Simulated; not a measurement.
## Au2S: geometry relaxation

The run: geometry relaxation of Au2S (Pn-3m, 6 atoms in the cell). Method and program: DFT PBE, scalar-relativistic, plane waves, PAW, no spin polarisation.

The structure derives from an entry of the Crystallography Open Database. Figures and captions count atoms from 1; the log counts them from 0 in places.

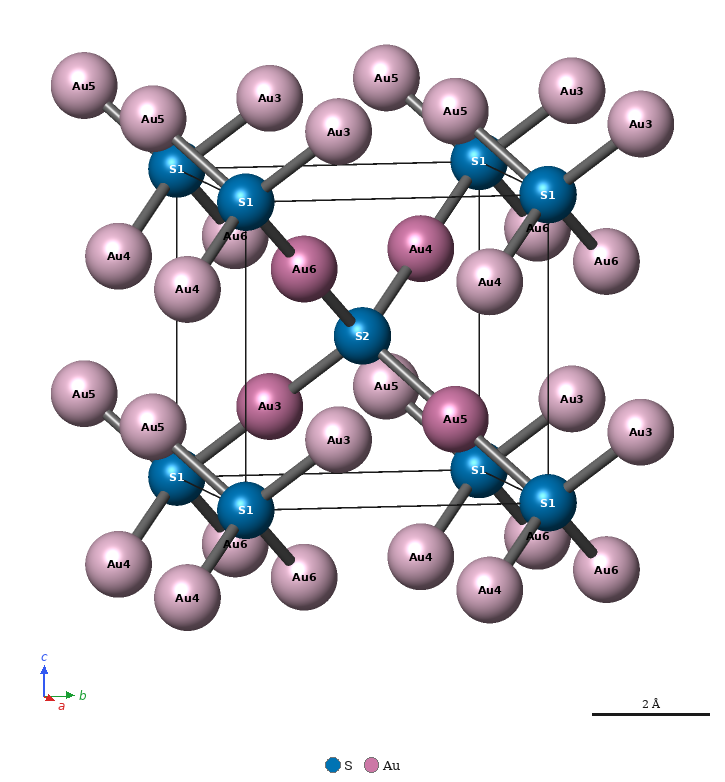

The starting structure (ball-and-stick view of the cell of the calculation, seen slightly off an axis; neighbours outside the cell are drawn fainter; atoms are numbered from 1 in the order of the input). An atom can appear more than once, as a periodic image.

Results in brief:

| quantity | value |
| --- | --- |
| outcome | converged |
| space group (tolerance 0.01 Å) | Pn-3m (224) |
| electrons treated | 88 |
| free energy | −54401.9954 eV |
| Fermi energy | 9.451 eV |
| gap on the k-point mesh | 1.98 eV |
| pressure | 0.04 GPa |
| final volume | 151.15 Å³ |
| largest force (length of the vector) at the end | under 0.001 eV/Å |
| final cell | a = 5.327 Å, b = 5.327 Å, c = 5.327 Å, α = 90.00°, β = 90.00°, γ = 90.00° |
| hardware | 4 threads of Arm Neoverse V1, 24 GiB of memory available, shared host |
| wall time | 5.5 s (CPU time 21 s) |
| peak memory | 0.53 GiB |

Spin–orbit coupling is left out, which matters for Au.

The input:
```yaml
crystal:
  lattice:
    - [5.3267822295, 0.0, 0.0]
    - [0.0, 5.3267822295, 0.0]
    - [0.0, 0.0, 5.3267822295]
  atoms:
    - { symbol: S, position: [0.0, 0.0, 0.0] }
    - { symbol: S, position: [0.5, 0.5, 0.5] }
    - { symbol: Au, position: [0.25, 0.25, 0.25] }
    - { symbol: Au, position: [0.25, 0.75, 0.75] }
    - { symbol: Au, position: [0.75, 0.75, 0.25] }
    - { symbol: Au, position: [0.75, 0.25, 0.75] }
basis:
  ecutwfc: 420
kpoints:
  mp_grid: { grid: [6, 6, 6] }
hamiltonian:
  xc: pbe
scf:
  occupations: { method: gaussian, width: 0.02 }
output:
  forces: true
  stress: true
  eigenvalues: true
relax:
  adjacent_minimum: "off"
  f_tol: 0.005
  max_steps: 80
  cell: { stress_tol: 0.05 }
```

Command:
```bash
dft run input.yaml --threads 4 --pin off --max-ram 10240MiB --backend cpu --events-out ev --progress --plain --runs-dir out
```

Output:
```
Engine: dft, aarch64-unknown-linux-gnu
Pseudopotentials: kind: paw
Pseudopotential: S, paw, valence charge 6, recommended cutoff 420 eV (normal), S.paw
Pseudopotential: Au, paw, valence charge 19, recommended cutoff 420 eV (normal), Au.paw
Functional definition: PBE
  parameter kappa = 0.804
  parameter beta = 0.06672455060314922
  exchange = pbe_x(kappa = kappa, mu = beta*pi^2/3)
  correlation = pbe_c(beta = beta)
Crystal: 6 atoms, lattice volume = 151.145 Å³
Basis set: ecut = 420 eV, 2945 PW (Γ), exchange–correlation on 72×72×72 points (8 copies of the dense FFT grid, shifted against one another)
Bands: 53, of which v1, the nominal top of the filled ones, is band 44 counted from 1 (43 counted from 0)
Symmetry: 48 space group operations
Space group: Pn-3m (ITA 224), of the structure as read, at distance tolerance 5.3e-5 Å
k-points: 20 of 216
Non-local potential: S, projectors of the file, l = 0: 2, l = 1: 2, l = 2: 2
Non-local potential: Au, projectors of the file, l = 0: 3, l = 1: 2, l = 2: 2, l = 3: 1
PAW form: soft (Blöchl's): semilocal exchange-correlation on the pseudo side does not see the compensation charge
PAW one-centre angular grid: S, 110 points (default); XC on 64 Gauss nodes
PAW one-centre angular grid: Au, 590 points (default); XC on 64 Gauss nodes
Initial density: superposition of atomic densities (neutral atoms: chi_scale 0, normalization atom), corrected by the library's trained network
Initial wavefunctions: pseudopotential atomic-orbital guess
Functional: x = pbe(κ = 0.804, μ = 0.2195149727645171), c = pbe(β = 0.06672455060314922)
SCF iter   1: F=—  HF=-54401.994262 eV  |F-HF|=—  |Δ(HF+E_count)|=         —  Δρ=1.51e-3  dr2=4.45e-3  ethr=1.77e-3  ⟨swp⟩=7.4  Hψ=4206  notcnv=0  defer=1
preconditioner: auto → Resta (q_TF=auto, 2.493 Å⁻¹)  ε∞=7.7  [insulator: Δε(μ)=1.990 eV  Ē_g=8.711 eV  σ=0.020 eV  W_gap=1.00  n_scr=32 (ndim 8)  ℏωp=22.6 eV  f_vac=0.049  D(μ)=0.00/eV (n_scr^D=0)  ε∞_Penn≈7.7]
SCF iter   2: F=—  HF=-54401.994530 eV  |F-HF|=—  |Δ(HF+E_count)|=   2.68e-4  Δρ=6.73e-4  dr2=9.34e-4  ethr=5.06e-6  ⟨swp⟩=2.0  Hψ=1883  notcnv=0  defer=49
SCF iter   3: F=—  HF=-54401.995176 eV  |F-HF|=—  |Δ(HF+E_count)|=   6.46e-4  Δρ=2.34e-4  dr2=1.34e-4  ethr=1.06e-6  ⟨swp⟩=2.0  Hψ=1571  notcnv=0  defer=49
SCF iter   4: F=—  HF=-54401.995292 eV  |F-HF|=—  |Δ(HF+E_count)|=   1.16e-4  Δρ=7.26e-5  dr2=6.45e-6  ethr=1.52e-7  ⟨swp⟩=2.0  Hψ=1568  notcnv=0  defer=49
SCF iter   5: F=—  HF=-54401.995365 eV  |F-HF|=—  |Δ(HF+E_count)|=   7.23e-5  Δρ=1.73e-5  dr2=3.91e-7  ethr=7.33e-9  ⟨swp⟩=2.0  Hψ=1566  notcnv=0  defer=49
SCF iter   6: F=-54401.995365 eV  HF=-54401.995365 eV  |F-HF|=3.61e-8  |Δ(HF+E_count)|=   2.58e-7  Δρ=3.66e-6  dr2=2.00e-8  ethr=1.14e-10  ⟨swp⟩=9.2  Hψ=4346  notcnv=0
SCF 1 converged in 6 iterations: F = -54401.995365 eV  dr2 = 2.00e-8
  greatest PAW one-centre occupation: 1.000 electrons in one spin orbital (limit 2), on the Au atom at site 2 (counted from 0), in its partial waves of l = 0
relax step   1: F+E_penalty+E_count = -54401.99536509 eV  Δ(F+E_penalty+E_count) = +0.000e0 eV  max|allowed force component| = 1.927e-18 eV/Å  Δτ_max = 0.0000 Å  P = +0.044 GPa  Ω = 151.145 Å³  (6 SCF iters, dr2 threshold 1.00e-7 eV, accepted)
Initial density: handed on by an earlier stage of this run
Initial wavefunctions: pseudopotential atomic-orbital guess (no wavefunctions were taken with the density)
iter 1 solved again at ethr=1.34e-7 eV; its pass at ethr=3.10e-3 eV (dr2=1.18e-4 eV) is discarded
SCF iter   1: F=—  HF=-54401.995318 eV  |F-HF|=—  |Δ(HF+E_count)|=         —  Δρ=3.61e-6  dr2=2.10e-8  ethr=1.34e-7  ⟨swp⟩=3.1  Hψ=6942  notcnv=0
eigensolver tolerance schedule: the retry pair's looser diagonalisation over-reported the residual by 5628.68 of it (diagonalisation noise at 0.32 of the residual, at the tolerance the schedule requests for it); recorded, not acted on — ethr = c·dr2/N_el stays at c = 1.0e-1
preconditioner: auto → Resta (q_TF=auto, 2.493 Å⁻¹)  ε∞=7.7  [insulator: Δε(μ)=1.979 eV  Ē_g=8.721 eV  σ=0.020 eV  W_gap=1.00  n_scr=32 (ndim 8)  ℏωp=22.6 eV  f_vac=0.046  D(μ)=0.00/eV (n_scr^D=0)  ε∞_Penn≈7.7]
SCF iter   2: F=—  HF=-54401.995365 eV  |F-HF|=—  |Δ(HF+E_count)|=   4.74e-5  Δρ=2.55e-6  dr2=1.05e-8  ethr=2.38e-11  ⟨swp⟩=3.0  Hψ=2296  notcnv=0
SCF iter   3: F=—  HF=-54401.995365 eV  |F-HF|=—  |Δ(HF+E_count)|=   2.15e-8  Δρ=1.27e-6  dr2=2.55e-9  ethr=1.20e-11  ⟨swp⟩=2.0  Hψ=1614  notcnv=0
SCF iter   4: F=—  HF=-54401.995365 eV  |F-HF|=—  |Δ(HF+E_count)|=   1.82e-9  Δρ=7.07e-7  dr2=4.37e-10  ethr=2.90e-12  ⟨swp⟩=2.0  Hψ=1588  notcnv=0
SCF iter   5: F=—  HF=-54401.995365 eV  |F-HF|=—  |Δ(HF+E_count)|=  3.49e-10  Δρ=3.66e-7  dr2=9.61e-11  ethr=1.00e-12  ⟨swp⟩=2.0  Hψ=1155  notcnv=0
SCF iter   6: F=-54401.995365 eV  HF=-54401.995365 eV  |F-HF|=2.18e-11  |Δ(HF+E_count)|=  8.73e-11  Δρ=2.65e-8  dr2=7.88e-13  ethr=1.00e-12  ⟨swp⟩=4.0  Hψ=3461  notcnv=0
SCF 2 converged in 6 iterations: F = -54401.995365 eV  dr2 = 7.88e-13
  greatest PAW one-centre occupation: 1.000 electrons in one spin orbital (limit 2), on the Au atom at site 4 (counted from 0), in its partial waves of l = 0
relax step   2: F+E_penalty+E_count = -54401.99536510 eV  Δ(F+E_penalty+E_count) = -6.774e-9 eV  max|allowed force component| = 3.855e-18 eV/Å  Δτ_max = 0.0000 Å  P = +0.044 GPa  Ω = 151.145 Å³  stress off target by 4.36e-2 GPa  SCF on the basis re-selected at this cell (its energy is not comparable with the rows above)  (6 SCF iters)
```

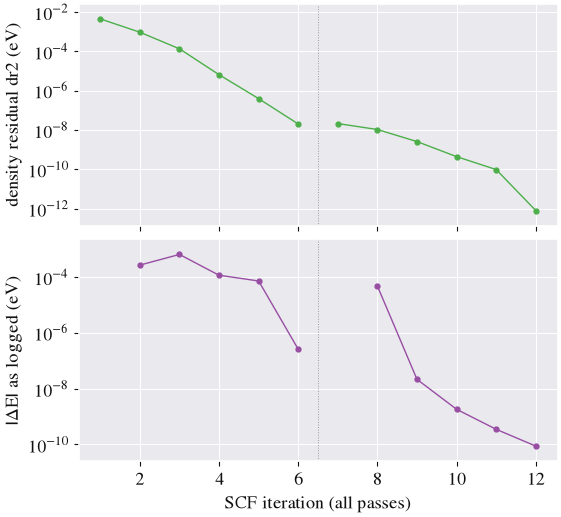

Convergence of the self-consistent field: density residual dr2 and size of the energy change against the SCF iteration. The dotted lines part the SCF passes of the relaxation: geometry steps, rejected trials and re-solves on a re-selected basis. The passes take 6 and 6 iterations.

```
basis re-selected at this cell: Δ(F+E_penalty+E_count) = -6.774e-9 eV, ΔP = +0.000 GPa vs the last step (what re-selecting the basis moved, of the pressure what is left beyond the Pulay correction that the steps carried, after the strain that the cell walked since its last selection, with what the two solves' SCF thresholds leave and, on support functions, any second-order correction that the steps lacked; it is no measure of the basis error at this ecutwfc). This SCF's stress stands 4.36e-2 GPa from its target on what of the cell is left free (relax.cell.stress_tol is 5.00e-2 GPa) and its largest allowed force component is 3.85e-18 eV/Å (relax.f_tol is 5.00e-3 eV/Å): within both
SCF converged after 6 iterations
Free energy (F): -54401.995365 eV
Harris-Foulkes:  -54401.995365 eV  (|F-HF|=2.18e-11)
Internal energy: -54401.995365 eV  (E = F + TS)
E sigma→0 (E₀):  -54401.995365 eV
Fermi energy:    9.450663 eV
--- Per-component energies (eV) ---
  E_band       = -1610.117813
  E_kinetic    = 2635.854904
  E_local      = -11053.413644  (includes V_loc(G=0)·N_el)
  E_nonlocal   = 350.865191
  E_hartree    = 4593.957106
  E_xc         = -1103.776336
  E_vxc        = -1271.915571  (∫ρ·V_xc dr)
  E_paw        = -40028.559923  (= ΣΔE_a)
  E_vpaw       = -1459.428657  (= ΣTr[D̂ρ^β])
  E_aug_tail   = 0.005715  (compensation charges beyond the density's cutoff)
  E_ewald      = -9796.928376
  E_smearing   = -0.000000  (= −TS)
  E_closure    = -0.000000  (closes the sum)
  Σ components = -54401.995365   (vs F -54401.995365, Δ=0.00e0)
--- Forces (eV/Å), atoms counted from 1 ---
  atom   1  S     -0.00000000    -0.00000000     0.00000000
  atom   2  S      0.00000000     0.00000000    -0.00000000
  atom   3  Au     0.00000000    -0.00000000    -0.00000000
  atom   4  Au     0.00000000    -0.00000000     0.00000000
  atom   5  Au     0.00000000    -0.00000000     0.00000000
  atom   6  Au     0.00000000    -0.00000000     0.00000000
  max |Σ_I F_I| component: 4.63e-18 eV/Å
--- Stress (GPa, compression-positive) ---
        0.043575       0.000000       0.000000
        0.000000       0.043575       0.000000
        0.000000       0.000000       0.043575
  P = ⅓ Tr σ = 0.0436 GPa (0.436 kbar)
--- Band table (eV; the first three rows and the last of 20) ---
  k-point 0: bands = ["-95.4683", "-95.4681", "-95.4681", "-95.4681", "-47.2832", "-47.2760", "-47.2760", "-47.2760", "-46.7570", "-46.7570", "-46.7536", "-46.7536", "-46.7536", "-46.7524", "-46.7524", "-46.7524", "-5.4768", "-4.1942", "1.9800", "1.9800", "1.9800", "5.0221", "5.2385", "5.2385", "5.2672", "5.2672", "5.2672", "5.7060", "5.7060", "5.7060", "6.2627", "6.2627", "6.2884", "6.2884", "6.2884", "6.3648", "6.3648", "6.3648", "6.8936", "6.8936", "6.8936", "8.4612", "8.4612", "8.4612", "10.4399", "10.7012", "10.7012", "14.6600", "14.6600", "14.6600", "16.0766", "16.0766", "16.0766"]
  k-point 1: bands = ["-95.4683", "-95.4682", "-95.4681", "-95.4681", "-47.2827", "-47.2765", "-47.2760", "-47.2760", "-46.7568", "-46.7567", "-46.7539", "-46.7536", "-46.7536", "-46.7527", "-46.7524", "-46.7524", "-5.4059", "-4.3017", "2.0482", "2.0482", "2.1663", "4.7810", "4.7810", "4.8722", "5.1282", "5.2950", "5.3184", "5.7958", "5.8695", "5.8695", "6.2139", "6.2617", "6.2882", "6.3263", "6.3508", "6.3508", "6.7068", "6.7068", "6.7994", "6.8682", "6.8682", "7.8836", "8.4128", "8.4128", "10.7450", "11.0052", "11.5191", "14.0861", "14.0861", "14.3752", "15.4240", "16.1337", "16.1337"]
  k-point 2: bands = ["-95.4682", "-95.4682", "-95.4681", "-95.4681", "-47.2814", "-47.2778", "-47.2760", "-47.2760", "-46.7562", "-46.7559", "-46.7545", "-46.7535", "-46.7534", "-46.7534", "-46.7526", "-46.7526", "-5.2041", "-4.5737", "2.2118", "2.2118", "2.6722", "4.1670", "4.2112", "4.2112", "5.3735", "5.4450", "5.4597", "5.9047", "5.9646", "5.9646", "5.9970", "6.2239", "6.2455", "6.3615", "6.3758", "6.3758", "6.6247", "6.7846", "6.7846", "7.0170", "7.3892", "7.3892", "8.2718", "8.2718", "11.5197", "11.8027", "12.9658", "13.3660", "13.3660", "13.7535", "14.1792", "15.6334", "15.6334"]
  k-point 19: bands = ["-95.4682", "-95.4682", "-95.4682", "-95.4682", "-47.2834", "-47.2760", "-47.2760", "-47.2760", "-46.7567", "-46.7567", "-46.7567", "-46.7526", "-46.7526", "-46.7523", "-46.7523", "-46.7523", "-5.3713", "-4.2509", "2.0283", "2.0283", "2.0283", "5.1643", "5.1643", "5.1643", "5.3434", "5.3434", "5.3434", "5.3786", "5.3786", "6.0997", "6.0997", "6.0997", "6.1047", "6.1047", "6.1047", "6.4347", "6.4347", "6.4347", "6.8377", "6.8377", "7.5243", "7.8139", "7.8139", "7.8139", "12.1202", "12.1202", "12.1202", "13.2594", "13.9030", "13.9030", "13.9030", "15.6280", "16.3581"]
--- Relaxed structure (1 steps of the walk, 1 accepted, 1 SCFs on fresh bases) ---
  F+E_penalty+E_count = -54401.99536510 eV   max|allowed force component| = 3.855e-18 eV/Å   (the final SCF, on the basis selected at the relaxed cell)
  cell:  # Å, volume = 151.1454 Å³
    - [5.3267822295, 0.0, 0.0]
    - [0.0, 5.3267822295, 0.0]
    - [0.0, 0.0, 5.3267822295]
  atoms:
    - { symbol: S, position: [0.0, 0.0, 0.0] }
    - { symbol: S, position: [0.5, 0.5, 0.5] }
    - { symbol: Au, position: [0.25, 0.25, 0.25] }
    - { symbol: Au, position: [0.25, 0.75, 0.75] }
    - { symbol: Au, position: [0.75, 0.75, 0.25] }
    - { symbol: Au, position: [0.75, 0.25, 0.75] }
```

Trajectory as extended XYZ (Å, eV, eV/Å), 2 frames, from step=1 to step=2:
```
6
Lattice="5.3268 0.0000 0.0000 0.0000 5.3268 0.0000 0.0000 0.0000 5.3268" Properties=species:S:1:pos:R:3:forces:R:3 step=1 energy=-54401.99537 pressure_GPa=0.04
S     0.0000    0.0000    0.0000    0.0000   0.0000   0.0000
S     2.6634    2.6634    2.6634    0.0000   0.0000   0.0000
Au    1.3317    1.3317    1.3317    0.0000   0.0000   0.0000
Au    1.3317    3.9951    3.9951    0.0000   0.0000   0.0000
Au    3.9951    3.9951    1.3317    0.0000   0.0000   0.0000
Au    3.9951    1.3317    3.9951    0.0000   0.0000   0.0000
6
Lattice="5.3268 0.0000 0.0000 0.0000 5.3268 0.0000 0.0000 0.0000 5.3268" Properties=species:S:1:pos:R:3:forces:R:3 step=2 energy=-54401.99537 pressure_GPa=0.04
S     0.0000    0.0000    0.0000    0.0000   0.0000   0.0000
S     2.6634    2.6634    2.6634    0.0000   0.0000   0.0000
Au    1.3317    1.3317    1.3317    0.0000   0.0000   0.0000
Au    1.3317    3.9951    3.9951    0.0000   0.0000   0.0000
Au    3.9951    3.9951    1.3317    0.0000   0.0000   0.0000
Au    3.9951    1.3317    3.9951    0.0000   0.0000   0.0000
```

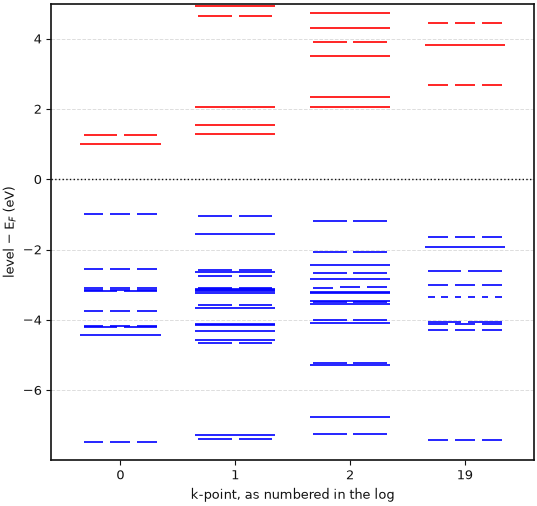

Kohn–Sham levels near the Fermi level (dotted) at the few k-points that the log prints; levels within 0.02 eV of each other stand side by side. Among these points the highest filled and lowest empty levels are 1.98 eV apart, which is the gap on the mesh.
